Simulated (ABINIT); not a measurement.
Related calculations, starting from GaN (F-43m).

```xyz
2
Lattice="0.0000 2.2535 2.2535 2.2535 0.0000 2.2535 2.2535 2.2535 0.0000" Properties=species:S:1:pos:R:3 pbc="T T T"
Ga    0.0000    0.0000    0.0000
N     3.3803    3.3803    3.3803
```

The cell and positions are those that the Materials Project relaxed with its own functionals (PBE, PBE+U or r2SCAN), kept fixed. This is not the form that GaN usually takes at ambient conditions.

One G0W0 run on PBE (6×6×6 mesh, 91 bands, screening to 179.6 eV, Godby-Needs plasmon pole) corrected all points of the mesh. The rows give the highest filled level at some of them and its correction, each set counted from its own valence top. Program: ABINIT 10.8.3.

```csv
k point,PBE level (eV),correction (eV)
"(-0.333, 0.500, 0.167)",-3.417,-0.446
"(-0.333, 0.333, 0.167)",-2.362,-0.335
"(0.333, 0.333, 0.000)",-2.11,-0.300
"(-0.333, 0.333, 0.000)",-1.807,-0.255
"(0.167, 0.167, 0.000)",-0.787,-0.127
"(-0.167, 0.167, 0.000)",-0.4025,-0.059
Γ,0,0.000
```

Question: Fit the values against the PBE level by a straight line and predict the withheld point, (0.333, 0.167, 0.000) (PBE level = -1.359). How good is the prediction?

Least squares: the means are x = -1.555 and y = -0.217 eV; Σ(x − x̄)(y − ȳ) = 1.166 and Σ(x − x̄)² = 8.829, so the slope is 0.1321.

correction: -0.012 +0.1321 x eV, with an r.m.s. residual of 0.011 eV. It predicts -0.192 eV; the run gave -0.205 eV, a miss of −0.013 eV, 3 % of the range of the series. The prediction is good.

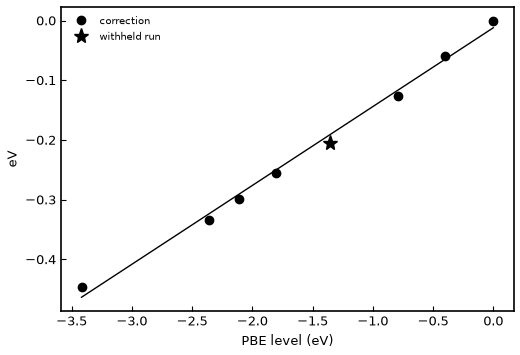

The fit and the withheld run.

A rigid shift has slope zero. Here the highest filled band is stretched by 13.2 %, and over these points the correction spans 0.45 eV.

Limits: not at the basis limit; no spin-orbit coupling.

Measured cost of this study's runs, whether or not they are used above (ABINIT, PBE, GaN, 2 atoms, cutoff 45 Ha), all on 4 MPI ranks of Arm Neoverse V1, shared host:

| run | k-mesh | bands | screening cutoff | frequencies | wall time |
| --- | --- | --- | --- | --- | --- |
| SCF | 8×8×8 | – | – | – | 15 s |
| states at fixed density | 6×6×6 | 99 | – | – | 43 s |
| screening | 6×6×6 | 91 | 6.6 Ha | plasmon pole | 87 s |
| G0W0 self-energy | 6×6×6 | 91 | 6.6 Ha | plasmon pole | 4.4 min |

Each time is that of one step. Some steps read the files of earlier runs, which need not all be listed here.

[Paths, hosts, dates, memory and timing lines, banners, echoed tables and standing remarks are left out of the program output.]

[Logs are printed without paths, hosts, clocks, repeated set-up lines and the standing remarks that a program may print on its own settings, such as how far it seeks lower states.]

[Runs of the session that timed out or met a known fault of the program may be left out.]

[Hosts, paths, dates, database ids (printed as entryN), source tags and the programs' standing remarks are cut or masked in the printed files.]

[G0W0 gaps are taken among the corrected bands and points alone; a level outside them can change the order at an edge.]

[Where the unnamed code stands beside ABINIT at settings called matched, ABINIT's density can come from a denser mesh and the files from another edition; pairs whose starting gaps differed by over 0.03 eV were left out, so agreement reads better than it is.]
